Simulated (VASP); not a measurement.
# Tellurium: structure and properties in VASP, part 3 of 4

What structure and properties does r2SCAN give Tellurium, and how near are they to the measured ones? The start is a cell from a database of measured crystal structures.

VASP 6.6.1, plane waves and PAW; the level of theory is named at each step.

So far, gap on the k-mesh (eV): step 2 (full relaxation (r2SCAN)) 0.785; step 3 (second relaxation) 0.785; step 6 (density of states (r2SCAN)) 0.955. The relaxed cell has a = 4.605, c = 5.919 Å (conventional setting).

The database entry behind the starting cell differs from later determinations by our own check (inner coordinate of an old entry), so it need not match the best structure at ambient conditions.

## Step 7: Vibrations at Γ (r2SCAN)

Level of this step: r2SCAN; plane waves and PAW (Te) (VASP).

Zone-centre modes test whether the atoms sit at a minimum within this cell. IBRION = 6 takes the force constants from differences of forces between displaced cells, so the forces must be tight.

File INCAR:

```
SYSTEM = Te
PREC = Accurate
ENCUT = 400
EDIFF = 1E-08
NELM = 100
ISMEAR = 0
SIGMA = 0.05
LREAL = .FALSE.
ALGO = Normal
METAGGA = R2SCAN
LASPH = .TRUE.
NBANDS = 15
LORBIT = 11
LWAVE = .FALSE.
LCHARG = .FALSE.
KPAR = 2
IBRION = 6
NFREE = 2
POTIM = 0.015
ISIF = 2
NSW = 1
```

File POSCAR:

```
Te
1.0
    4.6053105293      0.0000000000      0.0000000000
   -2.3026552646      3.9883159107      0.0000000000
    0.0000000000      0.0000000000      5.9185311832
Te
3
Direct
    0.2547234923      0.0000000000      0.3333333333
    0.0000000000      0.2547234923      0.6666666667
    0.7452765077      0.7452765077      0.0000000000
```

File KPOINTS:

```
Automatic mesh
0
Gamma
5 5 4
0 0 0
```

The projector-augmented-wave data sets are Te (PBE family, release 64).

Started as:

```console
$ mpirun -np 2 vasp_std
```

Output:

```text
[... set-up lines as in an earlier step ...]
 entering main loop
       N       E                     dE             d eps       ncg     rms          rms(c)
[... 11 cycles as in an earlier step ...]
DAV:  12    -0.762420107692E+02   -0.86752E-07   -0.57557E-06   650   0.150E-02    0.520E-03
DAV:  13    -0.762420104311E+02    0.33810E-06   -0.41893E-07   736   0.501E-03    0.228E-03
DAV:  14    -0.762420104352E+02   -0.40841E-08   -0.19488E-08   593   0.913E-04
   1 F= -.76242010E+02 E0= -.76242010E+02  d E =-.258155E-16
 Found     3 degrees of freedom:
 Finite differences POTIM= 0.01500 DOF=   3
 bond charge predicted
       N       E                     dE             d eps       ncg     rms          rms(c)
DAV:   1    -0.762409490081E+02    0.10614E-02   -0.94009E-02   990   0.164E+00    0.152E-01
DAV:   2    -0.762415837573E+02   -0.63475E-03   -0.28172E-03  1235   0.347E-01    0.347E-02
DAV:   3    -0.762415929670E+02   -0.92097E-05   -0.48553E-05  1294   0.513E-02    0.366E-02
DAV:   4    -0.762415939718E+02   -0.10048E-05   -0.22418E-06  1277   0.103E-02    0.285E-02
DAV:   5    -0.762415941195E+02   -0.14773E-06   -0.39895E-06  1123   0.138E-02    0.551E-03
DAV:   6    -0.762415942335E+02   -0.11399E-06   -0.17733E-07  1483   0.282E-03    0.303E-03
DAV:   7    -0.762415945043E+02   -0.27074E-06   -0.35416E-08  1116   0.115E-03    0.752E-04
DAV:   8    -0.762415945130E+02   -0.87034E-08   -0.18262E-09   593   0.311E-04
   2 F= -.76241595E+02 E0= -.76241595E+02  d E =-.959185E-17
[...]
3 F= -.76241492E+02 E0= -.76241492E+02  d E =-.524721E-16
[...]
4 F= -.76241720E+02 E0= -.76241720E+02  d E =-.215291E-16
[...]
5 F= -.76241720E+02 E0= -.76241720E+02  d E =-.215283E-16
[...]
6 F= -.76241357E+02 E0= -.76241357E+02  d E =-.117252E-15
 Finite differences progress:
  Degree of freedom:   3/  3
  Displacement:        1/  2
  Total:               5/  6
 bond charge predicted
       N       E                     dE             d eps       ncg     rms          rms(c)
DAV:   1    -0.762391533715E+02    0.22041E-02   -0.23964E-01  1558   0.257E+00    0.343E-01
DAV:   2    -0.762412587869E+02   -0.21054E-02   -0.92393E-03  1950   0.611E-01    0.161E-01
DAV:   3    -0.762413423771E+02   -0.83590E-04   -0.39707E-04  1957   0.127E-01    0.843E-02
DAV:   4    -0.762413538031E+02   -0.11426E-04   -0.23976E-05  2056   0.337E-02    0.408E-02
DAV:   5    -0.762413579834E+02   -0.41803E-05   -0.63069E-06  1901   0.175E-02    0.925E-03
DAV:   6    -0.762413583228E+02   -0.33942E-06   -0.68425E-07  2020   0.585E-03    0.261E-03
DAV:   7    -0.762413583388E+02   -0.15971E-07   -0.58647E-08  1894   0.175E-03    0.596E-04
DAV:   8    -0.762413583458E+02   -0.70355E-08   -0.13866E-08  1178   0.783E-04
   7 F= -.76241358E+02 E0= -.76241358E+02  d E =-.117178E-15
 Finite differences progress:
  Degree of freedom:   3/  3
  Displacement:        2/  2
  Total:               6/  6
```

The job ended after 18 min (2 MPI ranks of AMD EPYC 7R43, shared host; peak memory 0.38 GiB; 36 min of CPU time).

Parts of OUTCAR (step 7):

```text
   NELECT =      18.0000    total number of electrons

 E-fermi :   5.2401

 k-point     1 :       0.0000    0.0000    0.0000
  band No.  band energies     occupation
    ...
      5       2.0088      2.00000
      6       2.0135      2.00000
      7       3.3090      2.00000
      8       3.3129      2.00000
      9       4.3173      2.00000
     10       6.1805      0.00000
     11       6.2207      0.00000
     12       6.7513      0.00000
     13      10.3971      0.00000
     14      10.4210      0.00000
    ...

  Total        0.0114850      0.0102048     -0.0085230      0.0487330      0.0008657      0.1166035
  in kB        0.1692692      0.1504016     -0.1256150      0.7182435      0.0127583      1.7185400
  external PRESSURE =       0.0646853 kB  Pullay stress =       0.0000000 kB

 POSITION                                       TOTAL-FORCE (eV/Angst)
 -----------------------------------------------------------------------------------
      1.17308      0.00000      1.95784         0.005225      0.015474      0.086998
     -0.58654      1.01592      3.94569         0.010809     -0.003984     -0.042708
      1.71611      2.97240      0.00000        -0.016034     -0.011490     -0.044291
 -----------------------------------------------------------------------------------
    total drift:                               -0.000010     -0.000011      0.000080

  FREE ENERGIE OF THE ION-ELECTRON SYSTEM (eV)
  ---------------------------------------------------
  free  energy   TOTEN  =       -76.2413583458 eV

  energy  without entropy=      -76.2413583458  energy(sigma->0) =      -76.24135835

 Eigenvectors and eigenvalues of the dynamical matrix
 ----------------------------------------------------

   1 f  =    4.301182 THz    27.025124 2PiTHz  143.471992 cm-1    17.788252 meV
             X         Y         Z           dx          dy          dz
      1.173081  0.000000  1.972844    -0.010865    0.231076    0.747258
     -0.586540  1.015918  3.945687     0.205559   -0.106145   -0.404054
      1.716115  2.972398  0.000000    -0.194695   -0.124963   -0.343204

   2 f  =    4.301182 THz    27.025124 2PiTHz  143.471992 cm-1    17.788252 meV
             X         Y         Z           dx          dy          dz
      1.173081  0.000000  1.972844    -0.231097   -0.010864   -0.035132
     -0.586540  1.015918  3.945687     0.106124    0.205560   -0.629578
      1.716115  2.972398  0.000000     0.124942   -0.194694    0.664710

   3 f  =    3.870336 THz    24.318035 2PiTHz  129.100497 cm-1    16.006414 meV
             X         Y         Z           dx          dy          dz
      1.173081  0.000000  1.972844     0.577350   -0.000000   -0.000000
     -0.586540  1.015918  3.945687    -0.288675    0.500000    0.000000
      1.716115  2.972398  0.000000    -0.288675   -0.500000    0.000000

   4 f  =    2.660443 THz    16.716059 2PiTHz   88.742840 cm-1    11.002705 meV
             X         Y         Z           dx          dy          dz
      1.173081  0.000000  1.972844    -0.434488   -0.301519    0.186373
     -0.586540  1.015918  3.945687    -0.043319    0.526991    0.139682
      1.716115  2.972398  0.000000     0.478607   -0.226027   -0.326055

   5 f  =    2.660443 THz    16.716059 2PiTHz   88.742840 cm-1    11.002705 meV
             X         Y         Z           dx          dy          dz
      1.173081  0.000000  1.972844     0.301149   -0.435022    0.268893
     -0.586540  1.015918  3.945687    -0.527361   -0.043852   -0.295850
      1.716115  2.972398  0.000000     0.225657    0.478074    0.026957

   6 f  =    2.431339 THz    15.276551 2PiTHz   81.100729 cm-1    10.055204 meV
             X         Y         Z           dx          dy          dz
      1.173081  0.000000  1.972844     0.000000   -0.577350    0.000454
     -0.586540  1.015918  3.945687     0.500000    0.288675    0.000454
      1.716115  2.972398  0.000000    -0.500000    0.288675    0.000454

   7 f/i=    0.001498 THz     0.009414 2PiTHz    0.049979 cm-1     0.006197 meV
             X         Y         Z           dx          dy          dz
      1.173081  0.000000  1.972844    -0.408350   -0.408146   -0.000140
     -0.586540  1.015918  3.945687    -0.407860   -0.408278    0.000191
      1.716115  2.972398  0.000000    -0.408219   -0.408637   -0.000051

   8 f/i=    0.001498 THz     0.009414 2PiTHz    0.049979 cm-1     0.006197 meV
             X         Y         Z           dx          dy          dz
      1.173081  0.000000  1.972844     0.408561   -0.407936   -0.000140
     -0.586540  1.015918  3.945687     0.408429   -0.408426   -0.000051
      1.716115  2.972398  0.000000     0.408070   -0.408067    0.000191

   9 f/i=    0.001911 THz     0.012008 2PiTHz    0.063747 cm-1     0.007904 meV
             X         Y         Z           dx          dy          dz
      1.173081  0.000000  1.972844     0.000000   -0.000454   -0.577350
     -0.586540  1.015918  3.945687     0.000393    0.000227   -0.577350
      1.716115  2.972398  0.000000    -0.000393    0.000227   -0.577350

 ELASTIC MODULI CONTR FROM IONIC RELAXATION (kBar)
 Direction    XX          YY          ZZ          XY          YZ          ZX
 --------------------------------------------------------------------------------
 XX        -301.0011   -125.4325   -263.0497     -0.0000   -123.5681     -0.0000
 YY        -125.4325   -301.0011   -263.0497     -0.0000    123.5681      0.0000
 ZZ        -263.0497   -263.0497   -324.5295     -0.0000     -0.0000      0.0000
 XY          -0.0000     -0.0000     -0.0000    -87.7843      0.0000   -123.5684
 YZ        -123.5681    123.5681     -0.0000      0.0000   -211.4066     -0.0000
 ZX          -0.0000      0.0000      0.0000   -123.5684     -0.0000   -211.4076
 --------------------------------------------------------------------------------

[... 10 parts as in an earlier step ...]

[... 7 further parts left out ...]
```

CONTCAR:

```
Te
   1.00000000000000
     4.6053105292999996    0.0000000000000000    0.0000000000000000
    -2.3026552645999998    3.9883159106999999    0.0000000000000000
     0.0000000000000000    0.0000000000000000    5.9185311831999998
  Te
     3
Direct
     0.2547234923000019    0.0000000000000000    0.3307989207007059
     0.0000000000000000    0.2547234923000019    0.6666666667000030
     0.7452765076999981    0.7452765076999981    0.0000000000000000
```

The last energy, forces, stress and levels in OUTCAR belong to the last displaced cell, not to the cell of POSCAR.

Numbers from this step:

| Property | Result |
| --- | --- |
| bands | 15 |
| irreducible k-points | 17 |
| pressure of the cell | 0.003507 GPa |
| largest force of the cell | 0.003972 eV/Å |

Transverse limit, no LO-TO splitting. Modes at Γ:

```tsv
mode	frequency (cm⁻¹)	symmetry
1	-0.1	acoustic
2	0.0	acoustic
3	0.0	acoustic
4	81.1	A2
5	88.7	E
6	88.7	E
7	129.1	A1
8	143.5	E
9	143.5	E
```

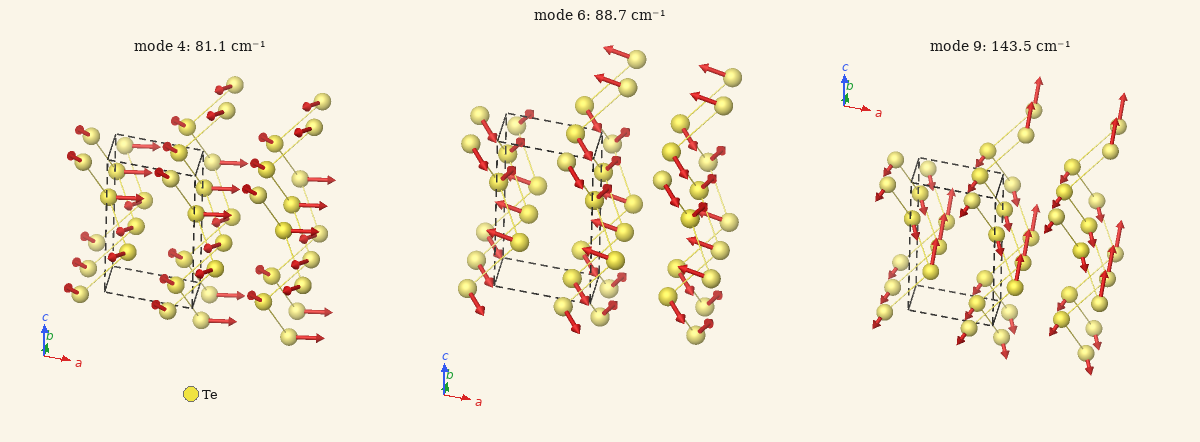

Displacement patterns of modes 4, 6 and 9 at Γ; arrows are exaggerated. 2×2×1 cells are drawn. Some periodic images of atoms are drawn too.

The three acoustic modes lie within 0.1 cm⁻¹ of zero, and all others are real. By the characters of their eigenvectors the optical modes sort into (cm⁻¹) Raman active: E 89, A1 129, E 143; infrared active: A2 81, E 89, E 143.

## Step 8: Bands along the symmetry lines (r2SCAN + SOC)

This step: r2SCAN, spin-orbit coupling; plane waves and PAW (Te) (VASP 6.6.1).

Levels along the symmetry lines show where the bands peak and cross; KPOINTS_OPT computes them in the converged potential. Spin-orbit coupling needs spinors and the noncollinear program, where each band holds one electron.

File INCAR:

```
SYSTEM = Te
PREC = Accurate
ENCUT = 400
EDIFF = 1E-06
NELM = 100
ISMEAR = 0
SIGMA = 0.05
LREAL = .FALSE.
ALGO = Normal
METAGGA = R2SCAN
LASPH = .TRUE.
LNONCOLLINEAR = .TRUE.
MAGMOM = 0 0 0 0 0 0 0 0 0
NBANDS = 30
GGA_COMPAT = .FALSE.
LSORBIT = .TRUE.
LORBIT = 11
LWAVE = .FALSE.
LCHARG = .FALSE.
KPAR = 2
```

POSCAR is that of step 7.

File KPOINTS:

```
Automatic mesh
0
Gamma
4 4 3
0 0 0
```

File KPOINTS_OPT:

```
Line mode
16
Line-mode
Reciprocal
  0.00000000   0.00000000   0.00000000 GAMMA
  0.50000000   0.00000000   0.00000000 M

  0.50000000   0.00000000   0.00000000 M
  0.33333333   0.33333333   0.00000000 K

  0.33333333   0.33333333   0.00000000 K
  0.00000000   0.00000000   0.00000000 GAMMA

  0.00000000   0.00000000   0.00000000 GAMMA
  0.00000000   0.00000000   0.50000000 A

  0.00000000   0.00000000   0.50000000 A
  0.50000000   0.00000000   0.50000000 L

  0.50000000   0.00000000   0.50000000 L
  0.33333333   0.33333333   0.50000000 H

  0.33333333   0.33333333   0.50000000 H
  0.00000000   0.00000000   0.50000000 A

  0.50000000   0.00000000   0.50000000 L
  0.50000000   0.00000000   0.00000000 M

  0.33333333   0.33333333   0.00000000 K
  0.33333333   0.33333333   0.50000000 H
```

Started as:

```console
$ mpirun -np 2 vasp_ncl
```

Output:

```text
[... set-up lines as in an earlier step ...]
 entering main loop
       N       E                     dE             d eps       ncg     rms          rms(c)
DAV:   1     0.130446955000E+01    0.13045E+01   -0.56185E+03   660   0.797E+02
DAV:   2    -0.740024577992E+02   -0.75307E+02   -0.72070E+02   870   0.141E+02
DAV:   3    -0.795345150770E+02   -0.55321E+01   -0.54856E+01   818   0.405E+01
DAV:   4    -0.796314507040E+02   -0.96936E-01   -0.96908E-01   786   0.639E+00
DAV:   5    -0.796338117736E+02   -0.23611E-02   -0.23610E-02   816   0.103E+00    0.102E+01
DAV:   6    -0.765317507613E+02    0.31021E+01   -0.49975E-01   690   0.515E+00    0.745E+00
DAV:   7    -0.765478110110E+02   -0.16060E-01   -0.32896E-02   780   0.123E+00    0.321E+00
DAV:   8    -0.765540157534E+02   -0.62047E-02   -0.10846E-02   732   0.757E-01    0.760E-01
DAV:   9    -0.765532001237E+02    0.81563E-03   -0.19747E-03   720   0.272E-01    0.116E-01
DAV:  10    -0.765533757541E+02   -0.17563E-03   -0.33017E-04   782   0.107E-01    0.513E-02
DAV:  11    -0.765534421597E+02   -0.66406E-04   -0.66501E-05   726   0.570E-02    0.216E-02
DAV:  12    -0.765534486482E+02   -0.64885E-05   -0.45873E-06   868   0.163E-02    0.103E-02
DAV:  13    -0.765534506648E+02   -0.20165E-05   -0.41188E-06   696   0.159E-02    0.666E-03
DAV:  14    -0.765534506898E+02   -0.25056E-07   -0.18244E-07   396   0.285E-03
   1 F= -.76553451E+02 E0= -.76553451E+02  d E =-.363138E-17  mag=     0.0000     0.0000    -0.0000
 Start KPOINTS_OPT (optional k-point list driver)
k-point batch [1-11\144]
       N       E                     dE             ncg
DAV:   1     0.867697544279E+03    0.56485E+02      660
DAV:   2    -0.225520668192E+02   -0.89025E+03      850
DAV:   3    -0.935736532549E+02   -0.71022E+02      802
DAV:   4    -0.949783282452E+02   -0.14047E+01      846
DAV:   5    -0.949979176736E+02   -0.19589E-01      780
DAV:   6    -0.949985651947E+02   -0.64752E-03      854
DAV:   7    -0.949985749297E+02   -0.97351E-05      782
DAV:   8    -0.949985751972E+02   -0.26742E-06      582
[...]
k-point batch [144-144\144]
       N       E                     dE             ncg
DAV:   1     0.466590053368E+04   -0.43214E+03       60
DAV:   2     0.459404424763E+04   -0.71856E+02       88
DAV:   3     0.458896765737E+04   -0.50766E+01       72
DAV:   4     0.458885971713E+04   -0.10794E+00       80
DAV:   5     0.458885870339E+04   -0.10137E-02       66
DAV:   6     0.458885867319E+04   -0.30208E-04       80
DAV:   7     0.458885867242E+04   -0.76768E-06       60
```

Run time: 42 min. Hardware: 2 MPI ranks; peak memory 0.65 GiB; 84 min of CPU time.

OUTCAR, selected parts (step 8):

```text
   k-points           NKPTS =     11   k-points in BZ     NKDIM =     11   number of bands    NBANDS=     30

   NELECT =      18.0000    total number of electrons

 E-fermi :   5.1002

 k-point     1 :       0.0000    0.0000    0.0000
  band No.  band energies     occupation
    ...
     14       3.3310      1.00000
     15       3.3413      1.00000
     16       3.3413      1.00000
     17       4.3217      1.00000
     18       4.3217      1.00000
     19       5.9346      0.00000
     20       5.9346      0.00000
     21       6.4127      0.00000
     22       6.4127      0.00000
     23       6.8833      0.00000
    ...

  Total        0.2456664      0.2456664      0.1742531      0.0000000      0.0000000      0.0000000
  in kB        3.6207117      3.6207117      2.5681989      0.0000000      0.0000000      0.0000000
  external PRESSURE =       3.2698741 kB  Pullay stress =       0.0000000 kB

 POSITION                                       TOTAL-FORCE (eV/Angst)
 -----------------------------------------------------------------------------------
      1.17308      0.00000      1.97284         0.049331     -0.000000      0.000000
     -0.58654      1.01592      3.94569        -0.024665      0.042721     -0.000000
      1.71611      2.97240      0.00000        -0.024665     -0.042721     -0.000000
 -----------------------------------------------------------------------------------
    total drift:                               -0.000000     -0.000000     -0.000000

  FREE ENERGIE OF THE ION-ELECTRON SYSTEM (eV)
  ---------------------------------------------------
  free  energy   TOTEN  =       -76.5534506898 eV

  energy  without entropy=      -76.5534506898  energy(sigma->0) =      -76.55345069

 Spin-Orbit-Coupling matrix elements
 Ion:    1  E_soc:     -0.2207031
 Ion:    2  E_soc:     -0.2207031
 Ion:    3  E_soc:     -0.2207031

 magnetization (x)
# of ion       s       p       d       tot
------------------------------------------
    1       -0.000   0.000   0.000  -0.000
    2        0.000  -0.000  -0.000   0.000
    3        0.000  -0.000  -0.000   0.000
--------------------------------------------------
tot          0.000  -0.000  -0.000   0.000

 magnetization (y)
# of ion       s       p       d       tot
------------------------------------------
    1       -0.000   0.000  -0.000  -0.000
    2       -0.000   0.000   0.000  -0.000
    3        0.000  -0.000  -0.000   0.000
--------------------------------------------------
tot         -0.000   0.000  -0.000   0.000

 magnetization (z)
# of ion       s       p       d       tot
------------------------------------------
    1        0.000   0.000   0.000   0.000
    2        0.000   0.000  -0.000  -0.000
    3        0.000   0.000  -0.000  -0.000
--------------------------------------------------
tot          0.000   0.000   0.000   0.000

[... 7 parts as in an earlier step ...]

[... 9 further parts left out ...]
```

This step gave:

* SCF cycles: 14
* bands: 30
* irreducible k-points: 11
* free energy (TOTEN): -76.5535 eV
* Fermi energy: 5.100 eV
* pressure: 0.3270 GPa
* least gap on mesh and path: 0.2921 eV
* least direct gap on mesh and path: 0.3038 eV
* valence top at k: 0.3333, 0.3333, 0.4667
* conduction bottom at k: 0.3333, 0.3333, 0.5
* least direct gap at k: 0.3333, 0.3333, 0.5

On-site spin-orbit energy by atom:

```tsv
atom	on-site spin-orbit energy (eV)
Te1	-0.221
Te2	-0.221
Te3	-0.221
```

(Part 3 of 4 ends here.)

[Lines on the potential files, build, host, timing and source positions are cut from VASP's logs without a mark.]

[Logs are printed without paths, hosts, clocks, repeated set-up lines and the standing remarks that a program may print on its own settings, such as how far it seeks lower states.]

[Hosts, paths, dates, database ids (printed as entryN), source tags and the programs' standing remarks are cut or masked in the printed files.]

[A measured line is paired with the nearest computed mode of its activity, which favours agreement.]

[In band tables of VASP the shares of atoms and orbitals are scaled to a sum of 1 inside the atoms' spheres.]
